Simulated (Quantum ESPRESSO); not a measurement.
# Magnetic state of Ba3Cr2O8 from several starts, part 2 of 2

Wanted: the moments of Ba3Cr2O8 and the energy of each order that was tried.

Quantum ESPRESSO 7.5; PBE with U = 3.5 eV on Cr d (ortho-atomic projectors); plane waves with GBRV 1.5 PBE potentials, no spin-orbit coupling.

So far, absolute magnetization (μB): step 2 (start 1: ferro ++) 3.06.

## Step 3: Start 2: antiferro +−

Input file pw.in:

```
&CONTROL
  calculation = 'scf'
  prefix = 'pwscf'
  outdir = './tmp'
  pseudo_dir = './pseudo'
  disk_io = 'nowf'
  tprnfor = .true.
  tstress = .true.
/
&SYSTEM
  ibrav = 0
  celldm(1) = 8
  nat = 13
  ntyp = 4
  ecutwfc = 40
  ecutrho = 280
  nbnd = 69
  occupations = 'smearing'
  smearing = 'fd'
  degauss = 0.00367493
  nspin = 2
  starting_magnetization(1) = 0
  starting_magnetization(2) = 0.2143
  starting_magnetization(3) = -0.2143
  starting_magnetization(4) = 0
/
&ELECTRONS
  conv_thr = 2.6d-08
  electron_maxstep = 150
  mixing_beta = 0.3
/
ATOMIC_SPECIES
Ba    137.3270 ba_pbe_v1.uspp.F.UPF
Cr1    51.9961 cr_pbe_v1.5.uspp.F.UPF
Cr2    51.9961 cr_pbe_v1.5.uspp.F.UPF
O      15.9990 o_pbe_v1.2.uspp.F.UPF
CELL_PARAMETERS alat
   0.6785297866234    0.3917493549491    1.6840845529643
  -0.6785297866234    0.3917493549491    1.6840845529643
   0.0000000000000   -0.7834987099218    1.6840845529643
ATOMIC_POSITIONS crystal
Ba      0.0000000000    0.0000000000    0.0000000000
Ba      0.2059240000    0.2059240000    0.2059240000
Ba      0.7940760000    0.7940760000    0.7940760000
Cr1     0.4070420000    0.4070420000    0.4070420000
Cr2     0.5929580000    0.5929580000    0.5929580000
O       0.7270300000    0.2420700000    0.7270300000
O       0.7270300000    0.7270300000    0.2420700000
O       0.2420700000    0.7270300000    0.7270300000
O       0.2729700000    0.7579300000    0.2729700000
O       0.7579300000    0.2729700000    0.2729700000
O       0.2729700000    0.2729700000    0.7579300000
O       0.3287200000    0.3287200000    0.3287200000
O       0.6712800000    0.6712800000    0.6712800000
K_POINTS automatic
6 6 6 0 0 0
HUBBARD {ortho-atomic}
U Cr1-3d 3.5000
U Cr2-3d 3.5000
```

Launch:

```
OMP_NUM_THREADS=1 mpirun -n 4 pw.x -nk 4 -in pw.in > pw.out
```

What it wrote:

```text
[banner, memory and clock lines left out]
Program PWSCF v.7.5 starts

     Message from routine setup:
     using ibrav=0 with symmetry is DISCOURAGED, use correct ibrav instead

     bravais-lattice index     =            0
     lattice parameter (alat)  =       8.0000  a.u.
     unit-cell volume          =    1375.1888 (a.u.)^3
     number of atoms/cell      =           13
     number of atomic types    =            4
     number of electrons       =       106.00
     number of Kohn-Sham states=           69
     kinetic-energy cutoff     =      40.0000  Ry
     charge density cutoff     =     280.0000  Ry
     scf convergence threshold =      2.6E-08
     mixing beta               =       0.3000
     number of iterations used =            8  plain     mixing
     Exchange-correlation= SLA  PW   PBE  PBE
                           (   1   4   3   4   0   0   0)
     Hubbard projectors: ortho-atomic
     Hubbard parameters of DFT+U (Dudarev formulation) in eV:
     U(Cr1-3d) =  3.5000
     U(Cr2-3d) =  3.5000

     Internal variables: lda_plus_u =T, lda_plus_u_kind = 0

     Internal variables: orbital_resolved =F, hub_pot_fix =F, apply_U = F

     celldm(1)=   8.000000  celldm(2)=   0.000000  celldm(3)=   0.000000
     celldm(4)=   0.000000  celldm(5)=   0.000000  celldm(6)=   0.000000

     crystal axes: (cart. coord. in units of alat)
               a(1) = (   0.678530   0.391749   1.684085 )
               a(2) = (  -0.678530   0.391749   1.684085 )
               a(3) = (   0.000000  -0.783499   1.684085 )

     reciprocal axes: (cart. coord. in units 2 pi/alat)
               b(1) = (  0.736887  0.425442  0.197931 )
               b(2) = ( -0.736887  0.425442  0.197931 )
               b(3) = (  0.000000 -0.850884  0.197931 )

     PseudoPot. # 1 for Ba read from file:
     ba_pbe_v1.uspp.F.UPF
     Pseudo is Ultrasoft + core correction, Zval = 10.0

     PseudoPot. # 2 for Cr read from file:
     cr_pbe_v1.5.uspp.F.UPF
     Pseudo is Ultrasoft + core correction, Zval = 14.0

     PseudoPot. # 3 for Cr read from file:
     cr_pbe_v1.5.uspp.F.UPF
     Pseudo is Ultrasoft + core correction, Zval = 14.0

     PseudoPot. # 4 for O  read from file:
     o_pbe_v1.2.uspp.F.UPF
     Pseudo is Ultrasoft + core correction, Zval =  6.0

     atomic species   valence    mass     pseudopotential
     Ba               10.00   137.32700     Ba( 1.00)
     Cr1              14.00    51.99610     Cr( 1.00)
     Cr2              14.00    51.99610     Cr( 1.00)
     O                 6.00    15.99900     O ( 1.00)

     Starting magnetic structure
     atomic species   magnetization
     Ba              0.000
     Cr1             0.214
     Cr2            -0.214
     O               0.000

      6 Sym. Ops. (no inversion) found

   Cartesian axes

     site n.     atom                  positions (alat units)
         1        Ba     tau(   1) = (   0.0000000   0.0000000   0.0000000  )
         2        Ba     tau(   2) = (   0.0000000  -0.0000000   1.0403803  )
         3        Ba     tau(   3) = (   0.0000000  -0.0000000   4.0118734  )
         4        Cr1    tau(   4) = (  -0.0000000  -0.0000000   2.0564794  )
         5        Cr2    tau(   5) = (   0.0000000  -0.0000000   2.9957742  )
         6        O      tau(   6) = (   0.3290598  -0.1899828   2.8564263  )
         7        O      tau(   7) = (   0.0000000   0.3799655   2.8564263  )
         8        O      tau(   8) = (  -0.3290598  -0.1899828   2.8564263  )
         9        O      tau(   9) = (  -0.3290598   0.1899828   2.1958273  )
        10        O      tau(  10) = (   0.3290598   0.1899828   2.1958273  )
        11        O      tau(  11) = (  -0.0000000  -0.3799655   2.1958273  )
        12        O      tau(  12) = (  -0.0000000  -0.0000000   1.6607768  )
        13        O      tau(  13) = (   0.0000000  -0.0000000   3.3914768  )

     number of k points=    32  Fermi-Dirac smearing, width (Ry)=  0.0037
                       cart. coord. in units 2pi/alat
        k(    1) = (   0.0000000   0.0000000   0.0000000), wk =   0.0046296
        k(    2) = (   0.0000000  -0.1418140   0.0329886), wk =   0.0277778
        k(    3) = (   0.0000000  -0.2836281   0.0659772), wk =   0.0277778
        k(    4) = (   0.0000000   0.4254421  -0.0989657), wk =   0.0138889
        k(    5) = (  -0.1228146  -0.0709070   0.0659772), wk =   0.0277778
        [... 27 further k-points ...]

     Dense  grid:   108629 G-vectors     FFT dimensions: (  80,  80,  80)

     Smooth grid:    46849 G-vectors     FFT dimensions: (  60,  60,  60)

     Check: negative core charge=   -0.000003
     Generating pointlists ...
     new r_m :   0.2559 (alat units)  2.0473 (a.u.) for type    1
     new r_m :   0.1632 (alat units)  1.3058 (a.u.) for type    2
     new r_m :   0.1632 (alat units)  1.3058 (a.u.) for type    3
     new r_m :   0.1632 (alat units)  1.3058 (a.u.) for type    4

     Initial potential from superposition of free atoms

     starting charge     103.9550, renormalised to     106.0000

     negative rho (up, down):  1.453E-01 1.453E-01

     STARTING HUBBARD OCCUPATIONS:

     =================== HUBBARD OCCUPATIONS ===================
     ------------------------ ATOM    4 ------------------------
     Tr[ns(  4)] (up, down, total) =   3.40000  0.00000  3.40000
     Atomic magnetic moment for atom   4 =   3.40000
     [... lines left out ...]
     ------------------------ ATOM    5 ------------------------
     Tr[ns(  5)] (up, down, total) =   0.00000  3.40000  3.40000
     Atomic magnetic moment for atom   5 =  -3.40000
     [... lines left out ...]
     Number of occupied Hubbard levels =    6.8000

     Atomic wfc used for Hubbard projectors are orthogonalized

     Starting wfcs are   91 randomized atomic wfcs

     Self-consistent Calculation

     iteration #  1     ecut=    40.00 Ry     beta= 0.30
     Davidson diagonalization with overlap
     ethr =  1.00E-02,  avg # of iterations =  2.0

     =================== HUBBARD OCCUPATIONS ===================
     ------------------------ ATOM    4 ------------------------
     Tr[ns(  4)] (up, down, total) =   2.26869  0.73265  3.00134
     Atomic magnetic moment for atom   4 =   1.53604
     [... lines left out ...]
     ------------------------ ATOM    5 ------------------------
     Tr[ns(  5)] (up, down, total) =   0.73262  2.26892  3.00154
     Atomic magnetic moment for atom   5 =  -1.53631
     [... lines left out ...]
     Number of occupied Hubbard levels =    6.0029

     negative rho (up, down):  1.419E-01 1.419E-01

     total energy              =    -819.82846496 Ry
     estimated scf accuracy    <       4.01022204 Ry

     total magnetization       =    -0.00 Bohr mag/cell
     absolute magnetization    =     3.99 Bohr mag/cell

     iteration #  2     ecut=    40.00 Ry     beta= 0.30
     Davidson diagonalization with overlap
     ethr =  3.78E-03,  avg # of iterations =  2.2

     negative rho (up, down):  1.400E-01 1.400E-01

     total energy              =    -820.24676450 Ry
     estimated scf accuracy    <       4.41676954 Ry

     total magnetization       =     0.00 Bohr mag/cell
     absolute magnetization    =     4.36 Bohr mag/cell

     [... further iterations left out ...]

     iteration # 17     ecut=    40.00 Ry     beta= 0.30
     Davidson diagonalization with overlap
     ethr =  4.74E-10,  avg # of iterations =  1.0

     negative rho (up, down):  1.333E-01 1.333E-01

     total energy              =    -820.88783253 Ry
     estimated scf accuracy    <       0.00000006 Ry

     total magnetization       =     0.00 Bohr mag/cell
     absolute magnetization    =     2.97 Bohr mag/cell

     iteration # 18     ecut=    40.00 Ry     beta= 0.30
     Davidson diagonalization with overlap
     ethr =  5.79E-11,  avg # of iterations =  2.4

     negative rho (up, down):  1.333E-01 1.333E-01

     Magnetic moment per site  (integrated on atomic sphere of radius R)
     atom   1 (R=0.256)  charge=  6.2632  magn= -0.0000
     atom   2 (R=0.256)  charge=  6.2728  magn=  0.0003
     atom   3 (R=0.256)  charge=  6.2728  magn= -0.0003
     atom   4 (R=0.163)  charge=  9.8517  magn=  0.9379
     atom   5 (R=0.163)  charge=  9.8517  magn= -0.9379
     atom   6 (R=0.163)  charge=  4.6117  magn=  0.0480
     atom   7 (R=0.163)  charge=  4.6117  magn=  0.0480
     atom   8 (R=0.163)  charge=  4.6117  magn=  0.0480
     atom   9 (R=0.163)  charge=  4.6117  magn= -0.0480
     atom  10 (R=0.163)  charge=  4.6117  magn= -0.0480
     atom  11 (R=0.163)  charge=  4.6117  magn= -0.0480
     atom  12 (R=0.163)  charge=  4.6081  magn= -0.0561
     atom  13 (R=0.163)  charge=  4.6081  magn=  0.0561

     End of self-consistent calculation

     =================== HUBBARD OCCUPATIONS ===================
     ------------------------ ATOM    4 ------------------------
     Tr[ns(  4)] (up, down, total) =   2.69764  1.46517  4.16281
     Atomic magnetic moment for atom   4 =   1.23247
     [... lines left out ...]
     ------------------------ ATOM    5 ------------------------
     Tr[ns(  5)] (up, down, total) =   1.46516  2.69763  4.16280
     Atomic magnetic moment for atom   5 =  -1.23247
     [... lines left out ...]
     Number of occupied Hubbard levels =    8.3256

     [... lines left out ...]
     the Fermi energy is     9.2308 ev

!    total energy              =    -820.88783258 Ry
     estimated scf accuracy    <       0.00000001 Ry
     smearing contrib. (-TS)   =      -0.00607573 Ry
     internal energy E=F+TS    =    -820.88175685 Ry

     The total energy is F=E-TS. E is the sum of the following terms:
     one-electron contribution =    -385.05910529 Ry
     hartree contribution      =     246.32867676 Ry
     xc contribution           =    -186.58989314 Ry
     ewald contribution        =    -496.10873537 Ry
     Hubbard energy            =       0.54730019 Ry

     total magnetization       =     0.00 Bohr mag/cell
     absolute magnetization    =     2.97 Bohr mag/cell

     convergence has been achieved in  18 iterations

     negative rho (up, down):  1.333E-01 1.333E-01

     Forces acting on atoms (cartesian axes, Ry/au):

     atom    1 type  1   force =     0.00000000    0.00000000    0.00000244
     atom    2 type  1   force =    -0.00000000    0.00000000   -0.00024711
     atom    3 type  1   force =     0.00000000   -0.00000000    0.00024441
     atom    4 type  2   force =    -0.00000000   -0.00000000    0.01722372
     atom    5 type  3   force =     0.00000000   -0.00000000   -0.01722524
     atom    6 type  4   force =     0.01064190   -0.00614410   -0.00398933
     atom    7 type  4   force =    -0.00000000    0.01228821   -0.00398933
     atom    8 type  4   force =    -0.01064190   -0.00614410   -0.00398933
     atom    9 type  4   force =    -0.01064379    0.00614520    0.00399053
     atom   10 type  4   force =     0.01064379    0.00614520    0.00399053
     atom   11 type  4   force =     0.00000000   -0.01229039    0.00399053
     atom   12 type  4   force =     0.00000000   -0.00000000   -0.03129902
     atom   13 type  4   force =    -0.00000000   -0.00000000    0.03129722

     Total force =     0.059618     Total SCF correction =     0.000245

     Computing stress (Cartesian axis) and pressure

     negative rho (up, down):  1.333E-01 1.333E-01
          total   stress  (Ry/bohr**3)                   (kbar)     P=       39.91
   0.00024102   0.00000000   0.00000000           35.45        0.00        0.00
  -0.00000000   0.00024102   0.00000000           -0.00       35.45        0.00
   0.00000000   0.00000000   0.00033180            0.00        0.00       48.81
```

It took 8.1 min on 4 MPI ranks of Arm Neoverse V2, shared host; peak memory 1.8 GiB.

Spin moment in the atom's sphere by atom:

```
atom  spin moment in the atom's sphere (μB)
 Ba1                                  0.000
 Ba2                                  0.000
 Ba3                                  0.000
 Cr4                                  0.938
 Cr5                                 -0.938
  O6                                  0.048
  O7                                  0.048
  O8                                  0.048
  O9                                 -0.048
 O10                                 -0.048
 O11                                 -0.048
 O12                                 -0.056
 O13                                  0.056
```

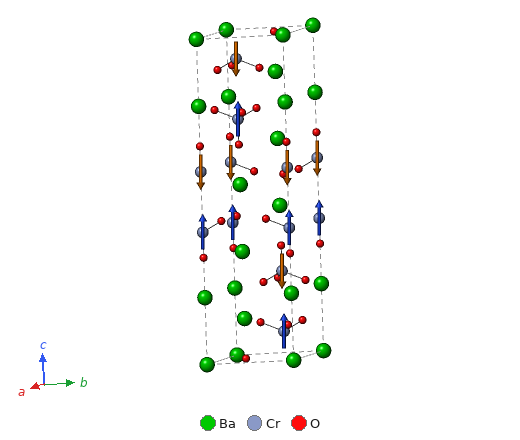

Spin moment in the atom's sphere as arrows, the longest 0.938 μB. Up and down stand for the sign. Arrows give size and sign along the axis of quantisation, drawn up and down the page. The two directions have two colours. Some periodic images of atoms are drawn too.

This step gave:

```yaml
smearing_term_ts: 0.08266 eV
pressure: 3.991 GPa
magnetization: 0 μB
absolute_magnetization: 2.971 μB
final_state: antiferromagnetic
```

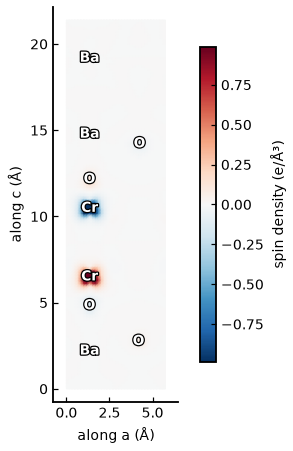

Spin density in the ac plane of the conventional cell at fractional y = 0.010, with atoms of Ba and Cr and O within 0.2 Å of it. The map starts off the cell's origin, so that atoms lie inside it.

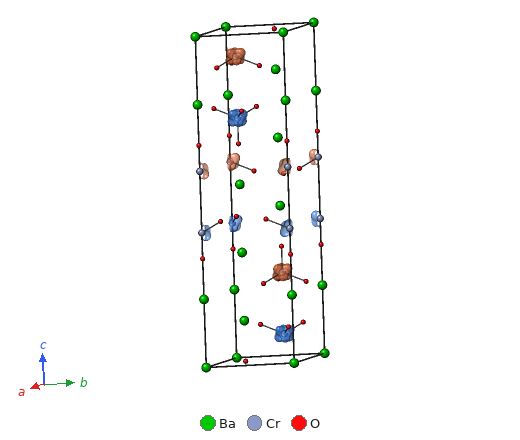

Surfaces of spin density = ±0.36 e/Å³, which hold about 50 % of the integral of its size. The two colours are the two signs.

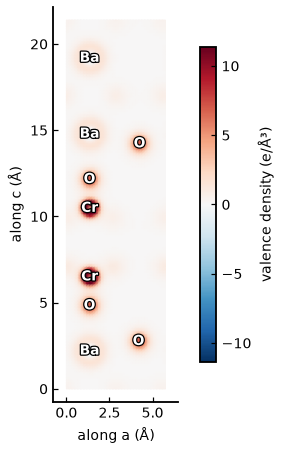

Valence density in the ac plane of the conventional cell at fractional y = 0.010, with atoms of Ba and Cr and O within 0.2 Å of it. It is the smooth field of the valence electrons, not physical close to the nuclei. The map starts off the cell's origin, so that atoms lie inside it.

## Step 4: Energies of the orders

An order is kept where moments of 0.15 μB or more survive with the typed signs; meshes match where a doubled cell samples the same k points as the first cell.

Orders:

```
       start        final state  typed order kept  energy over the lowest (meV a seeded atom)  largest site moment (μB)  net moment (μB a cell of the first run)  mesh matched  CPU time (s)
    ferro ++      ferromagnetic               yes                                           0                    0.9492                                        2           yes          1665
antiferro +-  antiferromagnetic               yes                                       24.53                    0.9379                                        0           yes          1944
```

## Step 5: Occupations of the corrected shells in the lowest state

Occupations of the Hubbard shells:

```
block  type  shell  spin  electrons             occupation numbers
    4    Cr     3d    up      2.705  0.405 0.407 0.407 0.743 0.743
    4    Cr     3d  down      1.457  0.219 0.219 0.339 0.339 0.341
    5    Cr     3d    up      2.705  0.405 0.407 0.407 0.743 0.743
    5    Cr     3d  down      1.457  0.219 0.219 0.339 0.339 0.341
```

## Step 6: Summary of results

```yaml
lowest_state_found: ferromagnetic (from ferro ++)
largest_site_moment: 0.949 μB
next_state_with_moments: antiferromagnetic, 24.5 meV a seeded atom higher
```

In words: This is the lowest of 2 collinear or spinless starts, no proof of the ground state. The smearing term is large for its width, so states at the Fermi level are partly filled: at this level the cell is a metal or has a gap of a few widths at most. Degenerate orbitals of a corrected shell are partly filled. Whether a state of lower symmetry lies under this one was not tested; under a U it often does.

[Logs and program files are shortened in this print: banners, set-up blocks, solver, clock and traceback lines can be left out without a mark of their own.]

[Logs are printed without paths, hosts, clocks, repeated set-up lines and the standing remarks that a program may print on its own settings, such as how far it seeks lower states.]

[Hosts, paths, dates, database ids (printed as entryN), source tags and the programs' standing remarks are cut or masked in the printed files.]

[Where a cell is said to come from a database of computed structures, the database is the Materials Project.]
